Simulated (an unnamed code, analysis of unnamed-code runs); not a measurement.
## Ga2S3 (Cc), V_S hop (3.7 Å): attempt frequency at charge 0

Aim: the prefactor of a hop in Ga2S3 (Cc) (V_S hop (3.7 Å), charge 0) from the modes of the moving atom at the start and at the top of a path found beforehand. Model: a cell of 80 host atoms with 1 S taken out.

Method: plane-wave PAW DFT, PBEsol; finite-difference force constants of the moving atom alone, in the unnamed code.

### Step 1. The structure

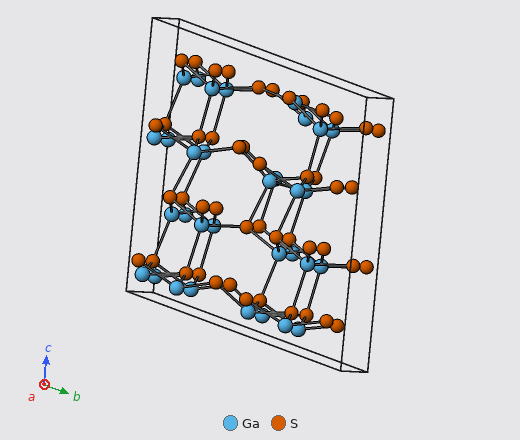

The starting structure, seen slightly off an axis (gallium blue, sulfur orange).

The cell holds 79 atoms: 32 Ga and 47 S. Cell: a = 12.829 Å, b = 12.829 Å, c = 14.008 Å, α = 116.5°, β = 116.5°, γ = 59.8°. It derives from Ga2S3 (space group Cc). Nearest the centre at fractional (0.661, 0.163, 0.369): Ga44 at 0.95 Å, S47 at 1.84 Å, Ga2 at 2.51 Å, S58 at 2.77 Å, S5 at 3.10 Å, S69 at 3.14 Å, S46 at 3.26 Å, Ga43 at 3.57 Å.

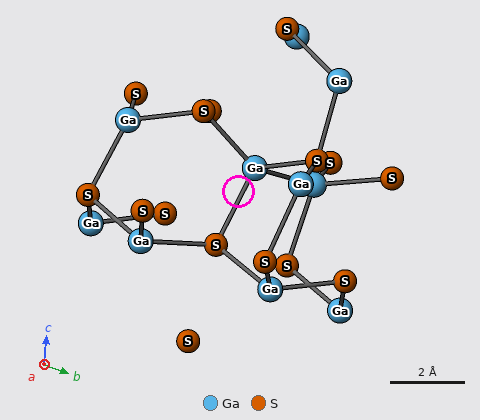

The atoms within 5 Å of the centre. A ring marks the middle of the ideal hop wherever no atom is near it. Bonds to atoms that aren't drawn are left out.

The cell's shortest repeat is 12.8 Å.

### Step 2. Vibrations of the moving atom at the start point

Harmonic transition-state theory takes the prefactor from the modes at the minimum and at the top. Only the moving atom is displaced, by 0.02 Å, which takes six displaced runs and a reference; the host's atoms are held.

The input, q0.start.modes/input.yaml:

```yaml
crystal:
  lattice:
    - [11.12258966, -6.39364799, -0.00846553]
    - [11.12258966, 6.39364799, -0.00846553]
    - [-7.20867962, 0.0, 12.01065786]
  atoms:
    - { symbol: Ga, position: [0.36399882, 0.43199936, 0.18740107] }
    - { symbol: Ga, position: [0.47938922, 0.34336751, 0.43616523] }
    - { symbol: Ga, position: [0.18527847, 0.27640279, 0.18939465] }
    - { symbol: Ga, position: [0.2823266, 0.17963413, 0.43519625] }
    - { symbol: S, position: [0.38027313, 0.27931986, 0.24138238] }
    - { symbol: S, position: [0.31381704, 0.36198753, 0.49052167] }
    - { symbol: S, position: [0.20452404, 0.11855188, 0.24315821] }
    - { symbol: S, position: [0.12261707, 0.20492871, 0.49237123] }
    - { symbol: S, position: [0.46009736, 0.04257364, 0.00634772] }
    - { symbol: S, position: [0.0464851, 0.45680414, 0.25978321] }
    - { symbol: Ga, position: [0.37041935, 0.42594974, 0.68233641] }
    - { symbol: Ga, position: [0.43358424, 0.3653925, 0.93776847] }
    - { symbol: Ga, position: [0.18189788, 0.27655812, 0.68355877] }
    - { symbol: Ga, position: [0.27974288, 0.1791652, 0.93460057] }
    - { symbol: S, position: [0.38151403, 0.28068206, 0.74477809] }
    - { symbol: S, position: [0.2827207, 0.37785496, 0.99382416] }
    - { symbol: S, position: [0.20615772, 0.11898229, 0.74165948] }
    - { symbol: S, position: [0.12536237, 0.20257739, 0.99630486] }
    - { symbol: S, position: [0.45975991, 0.04140115, 0.50903892] }
    - { symbol: S, position: [0.04741894, 0.4550551, 0.76130002] }
    - { symbol: Ga, position: [0.36495077, 0.93116015, 0.18934419] }
    - { symbol: Ga, position: [0.43113712, 0.86292306, 0.43916327] }
    - { symbol: Ga, position: [0.17820228, 0.77698969, 0.18536828] }
    - { symbol: Ga, position: [0.27291795, 0.6780261, 0.43174853] }
    - { symbol: S, position: [0.37665973, 0.78046075, 0.24572644] }
    - { symbol: S, position: [0.27880661, 0.87720942, 0.49511934] }
    - { symbol: S, position: [0.20092533, 0.61801216, 0.23982988] }
    - { symbol: S, position: [0.10836822, 0.71813414, 0.49082826] }
    - { symbol: S, position: [0.46216839, 0.54321949, 0.00225125] }
    - { symbol: S, position: [0.04531658, 0.957435, 0.26370548] }
    - { symbol: Ga, position: [0.36590005, 0.93002095, 0.68719285] }
    - { symbol: Ga, position: [0.43105202, 0.86472535, 0.93770592] }
    - { symbol: Ga, position: [0.17832453, 0.776566, 0.68197464] }
    - { symbol: Ga, position: [0.27788453, 0.67769117, 0.93157801] }
    - { symbol: S, position: [0.37667934, 0.78083639, 0.7450652] }
    - { symbol: S, position: [0.28177716, 0.87665246, 0.99582217] }
    - { symbol: S, position: [0.20869688, 0.61394396, 0.73765943] }
    - { symbol: S, position: [0.12222961, 0.70079705, 0.99225356] }
    - { symbol: S, position: [0.45293816, 0.5489528, 0.51016859] }
    - { symbol: S, position: [0.04562536, 0.95556011, 0.76120222] }
    - { symbol: Ga, position: [0.86636381, 0.43194778, 0.19382073] }
    - { symbol: Ga, position: [0.92938754, 0.36294882, 0.44070505] }
    - { symbol: Ga, position: [0.67769451, 0.27685962, 0.18707194] }
    - { symbol: Ga, position: [0.70941706, 0.20787718, 0.43187496] }
    - { symbol: S, position: [0.8762808, 0.2800845, 0.24705492] }
    - { symbol: S, position: [0.77727856, 0.38171816, 0.49833445] }
    - { symbol: S, position: [0.69538709, 0.12115729, 0.23883975] }
    - { symbol: S, position: [0.96426837, 0.03927145, 0.01117741] }
    - { symbol: S, position: [0.54358789, 0.45990399, 0.2588352] }
    - { symbol: Ga, position: [0.86501091, 0.43198007, 0.68700113] }
    - { symbol: Ga, position: [0.94368934, 0.36824738, 0.94987834] }
    - { symbol: Ga, position: [0.70729047, 0.28649515, 0.7425702] }
    - { symbol: Ga, position: [0.78174102, 0.17472282, 0.94382142] }
    - { symbol: S, position: [0.89110913, 0.28157716, 0.75705999] }
    - { symbol: S, position: [0.78817698, 0.3715656, 0.99702366] }
    - { symbol: S, position: [0.70388392, 0.11623661, 0.74816882] }
    - { symbol: S, position: [0.61870347, 0.20315707, 0.99381274] }
    - { symbol: S, position: [0.8953084, 0.07791601, 0.51748144] }
    - { symbol: S, position: [0.54684849, 0.460059, 0.73681958] }
    - { symbol: Ga, position: [0.86153594, 0.93789972, 0.19271236] }
    - { symbol: Ga, position: [0.91506369, 0.87903107, 0.4400223] }
    - { symbol: Ga, position: [0.67959577, 0.77672826, 0.18541675] }
    - { symbol: Ga, position: [0.77348158, 0.67642451, 0.43572852] }
    - { symbol: S, position: [0.87572574, 0.78552906, 0.24902059] }
    - { symbol: S, position: [0.77338887, 0.87602858, 0.49755141] }
    - { symbol: S, position: [0.70257866, 0.6186046, 0.24225321] }
    - { symbol: S, position: [0.61605796, 0.69808434, 0.49146326] }
    - { symbol: S, position: [0.95750553, 0.55359564, 0.019515] }
    - { symbol: S, position: [0.54524884, 0.95764421, 0.26024539] }
    - { symbol: Ga, position: [0.86679836, 0.92711438, 0.68771689] }
    - { symbol: Ga, position: [0.93383819, 0.86095089, 0.93929697] }
    - { symbol: Ga, position: [0.67972724, 0.7725852, 0.68333126] }
    - { symbol: Ga, position: [0.77673253, 0.68192093, 0.937497] }
    - { symbol: S, position: [0.87800419, 0.77890367, 0.74631035] }
    - { symbol: S, position: [0.78242184, 0.87906488, 0.99813781] }
    - { symbol: S, position: [0.70588774, 0.61783856, 0.74573334] }
    - { symbol: S, position: [0.61881754, 0.70373874, 0.99293021] }
    - { symbol: S, position: [0.95726751, 0.54211996, 0.5062448] }
    - { symbol: S, position: [0.54725606, 0.95441092, 0.75844598] }
  symmetry: { detect: false }
basis:
  ecutwfc: 420
  xc_grid: 2
hamiltonian:
  xc: pbesol
kpoints:
  mp_grid: { grid: [1, 1, 1], shift: [0.25, 0.25, 0.25] }
scf:
  occupations: { method: fixed }
  max_iter: 100
phonons:
  supercell: [1, 1, 1]
  displaced_sites: [46]
  amplitude: 0.02
```

On the command line:

```sh
> dft run input.yaml --threads 32 --pin off --max-ram 84787MiB --backend cuda --events-out ev --progress --plain --runs-dir out --max-vram 78GiB
```

Numbers of over 12 decimals in the logs are rounded to 6 here.

Log:

```text
[... repeated set-up lines and file paths are left out, and long positions are rounded to six places ...]
Engine: dft, aarch64-unknown-linux-gnu
Pseudopotentials: kind: paw
Pseudopotential: Ga, paw, valence charge 13, recommended cutoff 420 eV (normal), Ga.paw
Pseudopotential: S, paw, valence charge 6, recommended cutoff 420 eV (normal), S.paw
Functional definition: PBEsol
  exchange = pbesol_x
  correlation = pbesol_c
[...]
Crystal: 79 atoms, lattice volume = 1707.470 Å³
Basis set: ecut = 420 eV, 33429 PW (Γ), exchange–correlation on 180×180×192 points (8 copies of the dense FFT grid, shifted against one another)
Bands: 428, of which v1, the nominal top of the filled ones, is band 349 counted from 1 (348 counted from 0)
Symmetry: 1 space group operations
k-points: 1
Non-local potential: Ga, projectors of the file, l = 0: 2, l = 1: 2, l = 2: 3, l = 3: 1
Non-local potential: S, projectors of the file, l = 0: 2, l = 1: 2, l = 2: 2
PAW form: soft (Blöchl's): semilocal exchange-correlation on the pseudo side does not see the compensation charge
PAW frozen core: Ga, regenerated for the run's functional, and the local potential with it (the file was generated under x = pbe(κ = 0.804, μ = 0.219515), c = pbe(β = 0.066725))
PAW frozen core: S, regenerated for the run's functional, and the local potential with it (the file was generated under x = pbe(κ = 0.804, μ = 0.219515), c = pbe(β = 0.066725))
PAW one-centre angular grid: Ga, 590 points (default); XC on 64 Gauss nodes
PAW one-centre angular grid: S, 110 points (default); XC on 64 Gauss nodes
Initial density: superposition of atomic densities (neutral atoms: chi_scale 0, normalization atom), corrected by the library's trained network
Initial wavefunctions: pseudopotential atomic-orbital guess
[...]
Functional: x = pbesol(κ = 0.804, μ = 0.123457), c = pbesol(β = 0.046)
SCF iter   1: F=—  HF=-161424.452223 eV  |F-HF|=—  |Δ(HF+E_count)|=         —  Δρ=4.75e-3  dr2=5.70e-1  ethr=1.77e-3  ⟨swp⟩=5.0  Hψ=1351  notcnv=0  defer=74
preconditioner: auto → Resta (q_TF=auto, 2.350 Å⁻¹)  ε∞=4.0  [insulator: Δε(μ)=2.124 eV  Ē_g=13.767 eV  n_scr=380 (ndim 8)  ℏωp=23.7 eV  f_vac=0.029  ε∞_Penn≈4.0]
SCF iter   2: F=—  HF=-161424.312304 eV  |F-HF|=—  |Δ(HF+E_count)|=   1.40e-1  Δρ=1.73e-3  dr2=7.36e-2  ethr=8.17e-5  ⟨swp⟩=3.0  Hψ=839  notcnv=0  defer=77
[...]
SCF iter  11: F=-161424.301589 eV  HF=-161424.301589 eV  |F-HF|=2.04e-10  |Δ(HF+E_count)|=   4.19e-9  Δρ=1.49e-7  dr2=5.23e-10  ethr=1.00e-12  ⟨swp⟩=12.0  Hψ=2438  notcnv=0
SCF 1 converged in 11 iterations: F = -161424.301589 eV  dr2 = 5.23e-10
  greatest PAW one-centre occupation: 0.995 electrons in one spin orbital (limit 2), on the Ga atom at site 23 (counted from 0), in its partial waves of l = 2
[...]
iter 1 solved again at ethr=4.67e-8 eV; its pass at ethr=3.10e-3 eV (dr2=3.26e-4 eV) is discarded
SCF iter   1: F=—  HF=-161424.299079 eV  |F-HF|=—  |Δ(HF+E_count)|=         —  Δρ=1.55e-4  dr2=3.72e-4  ethr=4.67e-8  ⟨swp⟩=3.0  Hψ=1535  notcnv=0  defer=77
SCF iter   2: F=—  HF=-161424.298991 eV  |F-HF|=—  |Δ(HF+E_count)|=   8.71e-5  Δρ=8.24e-5  dr2=8.49e-5  ethr=4.67e-8  ⟨swp⟩=2.0  Hψ=492  notcnv=0  defer=74
[...]
SCF iter   9: F=-161424.300113 eV  HF=-161424.300113 eV  |F-HF|=8.73e-11  |Δ(HF+E_count)|=    0.00e0  Δρ=3.03e-8  dr2=2.06e-11  ethr=1.00e-12  ⟨swp⟩=4.0  Hψ=1327  notcnv=0
SCF 2 converged in 9 iterations: F = -161424.300113 eV  dr2 = 2.06e-11
[...]
iter 1 solved again at ethr=2.09e-10 eV; its pass at ethr=3.10e-3 eV (dr2=1.46e-6 eV) is discarded
[...]
SCF iter   6: F=-161424.300123 eV  HF=-161424.300123 eV  |F-HF|=0.00e0  |Δ(HF+E_count)|=  1.16e-10  Δρ=3.24e-8  dr2=2.71e-11  ethr=1.00e-12  ⟨swp⟩=4.0  Hψ=1135  notcnv=0
SCF 3 converged in 6 iterations: F = -161424.300123 eV  dr2 = 2.71e-11
[...]
iter 1 solved again at ethr=5.66e-8 eV; its pass at ethr=3.10e-3 eV (dr2=3.95e-4 eV) is discarded
[...]
SCF iter   9: F=-161424.299338 eV  HF=-161424.299338 eV  |F-HF|=0.00e0  |Δ(HF+E_count)|=  8.73e-11  Δρ=3.45e-8  dr2=3.33e-11  ethr=1.00e-12  ⟨swp⟩=4.0  Hψ=1479  notcnv=0
SCF 4 converged in 9 iterations: F = -161424.299338 eV  dr2 = 3.33e-11
[...]
SCF 5 converged in 6 iterations: F = -161424.299472 eV  dr2 = 4.60e-11
[...]
SCF 6 converged in 9 iterations: F = -161424.299768 eV  dr2 = 1.89e-11
[...]
SCF 7 converged in 6 iterations: F = -161424.300119 eV  dr2 = 4.14e-11
SCF converged after 11 iterations
[...]
--- Phonons: 6 displaced members + reference (amplitude 0.02 Å, Σ member SCF iterations 45) ---
  symmetry images taken by strict's conditions (phonons.symmetry_images: auto; settled by no image being taken that strict refuses)
  force constants formed among 1 of 79 sites (S 46); the other 78 at rest. The modes move the named sites alone.
  the frequencies, the zero-point energy and the sums are of the block with the acoustic sum rule laid on its rows. Row sums over every site: 4.0e-5 eV/Å² at the most
  transpose residual: 2.0e-3 eV/Å²
  largest component of a force at the reference: 7.2e-3 eV/Å on a named site, 8.4e-3 eV/Å on a site at rest
  frequencies among the named sites at Γ of the cell (cm⁻¹): 191.15 293.63 319.46
  unstable modes among the named sites: 0
  frequencies as built, with no sum rule (cm⁻¹): 191.15 293.63 319.46
  zero-point energy: 0.049857 eV/cell   skipped modes (ω ≤ 0): 0
  not written: the harmonic force-constant file, the file of eigenvectors (these modes' are written with the force constants), the density of states and the dispersion, which are of every site
```

Wall time 5.3 s (1 × NVIDIA GB200 with 32 threads of Arm Neoverse V2, shared host); peak memory 2.4 GiB.

Reading the cycles: dr2 is the Hartree energy of the density residual (eV), the measure of convergence; HF is the Harris–Foulkes estimate of the energy, which meets the free energy F at convergence.

This step gave:

```
free energy                : -161424.3016 eV
frequencies of moving atom : 191.1, 293.6, 319.5 cm⁻¹ (negative: imaginary)
```

The three modes are 191, 294 and 319 cm⁻¹: all real, a minimum for this atom with the others held.

### Step 3. Vibrations of the moving atom at the top of the path

The same at the top, where the mode along the path should be imaginary.

The input, q0.top.modes/input.yaml:

```yaml
crystal:
  lattice:
    - [11.12258966, -6.39364799, -0.00846553]
    - [11.12258966, 6.39364799, -0.00846553]
    - [-7.20867962, 0.0, 12.01065786]
  atoms:
    - { symbol: Ga, position: [0.35937426, 0.4361003, 0.18550514] }
    - { symbol: Ga, position: [0.47642234, 0.33240894, 0.42199383] }
[... 2 atom lines left out ...]
    - { symbol: S, position: [0.36229085, 0.28492654, 0.23250208] }
[... 37 atom lines left out ...]
    - { symbol: Ga, position: [0.67954781, 0.25125415, 0.19718942] }
    - { symbol: Ga, position: [0.81597306, 0.18171867, 0.45186446] }
[... 1 atom line left out ...]
    - { symbol: S, position: [0.79139621, 0.38485292, 0.51056615] }
    - { symbol: S, position: [0.651393, 0.16603523, 0.30920613] }
[... 10 atom lines left out ...]
    - { symbol: S, position: [0.96336773, 0.04549146, 0.53702958] }
[... 1 atom line left out ...]
    - { symbol: Ga, position: [0.83227712, 0.97959184, 0.18934068] }
    - { symbol: Ga, position: [0.9298566, 0.86518911, 0.43615404] }
[... 2 atom lines left out ...]
    - { symbol: S, position: [0.86614574, 0.80714583, 0.24544684] }
    - { symbol: S, position: [0.77824422, 0.88311284, 0.49701395] }
[... 3 atom lines left out ...]
    - { symbol: S, position: [0.53832407, 0.95758618, 0.26207759] }
[... 9 atom lines left out ...]
    - { symbol: S, position: [0.5432925, 0.95490449, 0.75699288] }
  symmetry: { detect: false }
basis:
  ecutwfc: 420
  xc_grid: 2
hamiltonian:
  xc: pbesol
kpoints:
  mp_grid: { grid: [1, 1, 1], shift: [0.25, 0.25, 0.25] }
scf:
  occupations: { method: fixed }
  max_iter: 100
phonons:
  supercell: [1, 1, 1]
  displaced_sites: [46]
  amplitude: 0.02
```

Log:

```text
[...]
Crystal: 79 atoms, lattice volume = 1707.470 Å³
Basis set: ecut = 420 eV, 33429 PW (Γ), exchange–correlation on 180×180×192 points (8 copies of the dense FFT grid, shifted against one another)
Bands: 428, of which v1, the nominal top of the filled ones, is band 349 counted from 1 (348 counted from 0)
Symmetry: 1 space group operations
k-points: 1
[...]
SCF iter   1: F=—  HF=-161421.866827 eV  |F-HF|=—  |Δ(HF+E_count)|=         —  Δρ=4.98e-3  dr2=7.34e-1  ethr=1.77e-3  ⟨swp⟩=5.0  Hψ=1348  notcnv=0  defer=76
[...]
SCF iter   2: F=—  HF=-161421.692018 eV  |F-HF|=—  |Δ(HF+E_count)|=   1.75e-1  Δρ=1.87e-3  dr2=9.57e-2  ethr=1.05e-4  ⟨swp⟩=3.0  Hψ=664  notcnv=0  defer=77
[...]
SCF iter  13: F=-161421.673976 eV  HF=-161421.673976 eV  |F-HF|=1.75e-10  |Δ(HF+E_count)|=   1.25e-9  Δρ=1.04e-7  dr2=2.93e-10  ethr=1.00e-12  ⟨swp⟩=4.0  Hψ=1479  notcnv=0
SCF 1 converged in 13 iterations: F = -161421.673976 eV  dr2 = 2.93e-10
[...]
SCF iter   2: F=—  HF=-161421.671672 eV  |F-HF|=—  |Δ(HF+E_count)|=   1.77e-4  Δρ=9.26e-5  dr2=1.24e-4  ethr=1.29e-7  ⟨swp⟩=2.0  Hψ=544  notcnv=0  defer=76
[...]
SCF iter  10: F=-161421.672555 eV  HF=-161421.672555 eV  |F-HF|=2.91e-11  |Δ(HF+E_count)|=  1.75e-10  Δρ=3.39e-8  dr2=3.72e-11  ethr=1.00e-12  ⟨swp⟩=4.0  Hψ=1476  notcnv=0
SCF 2 converged in 10 iterations: F = -161421.672555 eV  dr2 = 3.72e-11
[...]
SCF iter   7: F=-161421.672806 eV  HF=-161421.672806 eV  |F-HF|=1.16e-10  |Δ(HF+E_count)|=  5.82e-11  Δρ=2.85e-8  dr2=2.40e-11  ethr=1.00e-12  ⟨swp⟩=4.0  Hψ=1329  notcnv=0
SCF 3 converged in 7 iterations: F = -161421.672806 eV  dr2 = 2.40e-11
[...]
SCF iter  10: F=-161421.672807 eV  HF=-161421.672807 eV  |F-HF|=1.75e-10  |Δ(HF+E_count)|=  1.16e-10  Δρ=5.55e-8  dr2=9.15e-11  ethr=1.00e-12  ⟨swp⟩=5.0  Hψ=1477  notcnv=0
SCF 4 converged in 10 iterations: F = -161421.672807 eV  dr2 = 9.15e-11
[...]
SCF 5 converged in 7 iterations: F = -161421.673365 eV  dr2 = 1.38e-11
[...]
SCF 6 converged in 11 iterations: F = -161421.672630 eV  dr2 = 3.08e-11
[...]
SCF 7 converged in 7 iterations: F = -161421.672210 eV  dr2 = 2.61e-11
SCF converged after 13 iterations
[...]
transpose residual: 2.3e-3 eV/Å²
[...]
frequencies among the named sites at Γ of the cell (cm⁻¹): -133.80 213.01 362.19
  unstable modes among the named sites: 1
  frequencies as built, with no sum rule (cm⁻¹): -133.80 213.01 362.19
  zero-point energy: 0.035658 eV/cell   skipped modes (ω ≤ 0): 1, of them read as no rigid motion or as one in doubt: 1 (1.000e0 modes/cell left out, lowest -133.80 cm⁻¹)
[...]
```

It took 5.9 s on 1 × NVIDIA GB200 with 32 threads; peak memory 2.4 GiB.

This step gave:

- free energy: -161421.6740 eV
- frequencies of moving atom: -133.8, 213.0, 362.2 cm⁻¹ (negative: imaginary)

The three modes are 134i, 213 and 362 cm⁻¹: one imaginary, a saddle of first order for this atom with the others held.

### Step 4. Attempt frequency and hop rate

Analysis of the runs above: harmonic transition-state theory from the moving atom's modes alone (Vineyard), PBEsol.

It gives:

| Item | Value |
| --- | --- |
| attempt frequency | 6.967 THz |

The hop rate by temperature:

```csv
temperature (K),hop rate (1/s)
200,4.3e-54
300,5.0e-32
400,5.5e-21
600,5.9e-10
800,1.9e-4
1000,0.399
```

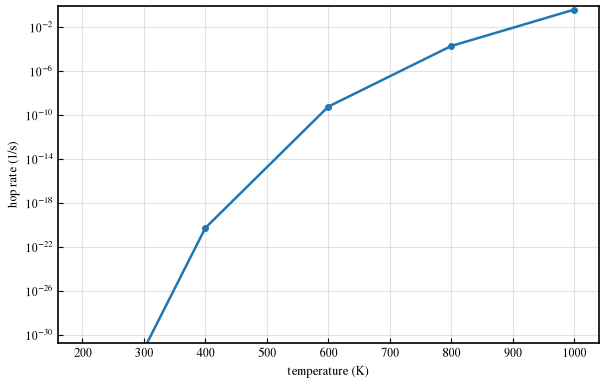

Hop rate, plotted against temperature.

### Step 5. What came out

- attempt frequency (attempt frequency and hop rate): 6.97 THz

What this shows: The attempt frequency, the product of the three frequencies at the start over that of the two real ones at the top (Vineyard), is 7.0 THz. With the barrier of 2.63 eV it gives 5.9e-10 hops a second at 600 K along this one path; equivalent neighbouring sites multiply that. The host's atoms were held, though they move along the path too, so the prefactor is rough. What this leaves open: one k-point off the zone centre stands for the whole zone.

[Logs are printed without paths, hosts, clocks, repeated set-up lines and the standing remarks that a program may print on its own settings, such as how far it seeks lower states.]

[Hosts, paths, dates, database ids (printed as entryN), source tags and the programs' standing remarks are cut or masked in the printed files.]
